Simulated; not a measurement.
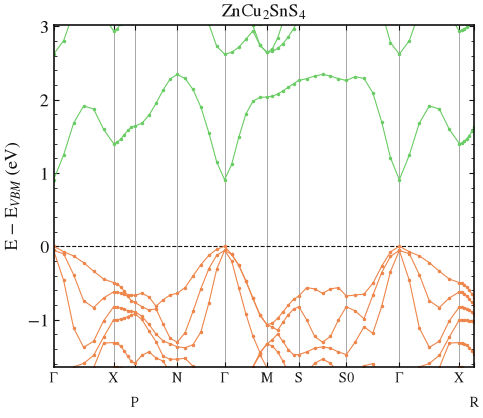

Band structure. Energies are counted from the top of the valence band. The path runs straight from each named point to the next. The path has few k points, so lines between them are rough.

The material is ZnCu₂SnS₄, space group I-4, 8 atoms in the cell; a = 5.42 Å, b = 5.42 Å, c = 6.63 Å, α = 65.88°, β = 65.88°, γ = 90.00°.

DFT with PBE, PAW plane waves, Ueff = 5.41 eV on Cu d; intersite V = 1.17 eV between Cu d and S p, spin-polarised, 4×4×4 k mesh, 420 eV cutoff.

What does the band structure say about the gap?

Answer. A semiconductor. The gap along this path is 0.91 eV and direct: both edges lie at Γ.

How many bands meet at the valence-band top?

Answer. The top valence level at Γ is a single band, not degenerate (spin aside). The next level lies only 0.06 eV lower.

The atoms aren't at rest in this cell (largest force 0.3 eV/Å), so the relaxed material can differ. The run started without moments.

Time and hardware: the run behind this (8 atoms in its input) needed 1.7 min of wall time on one thread (processor not recorded). The program was a development build.
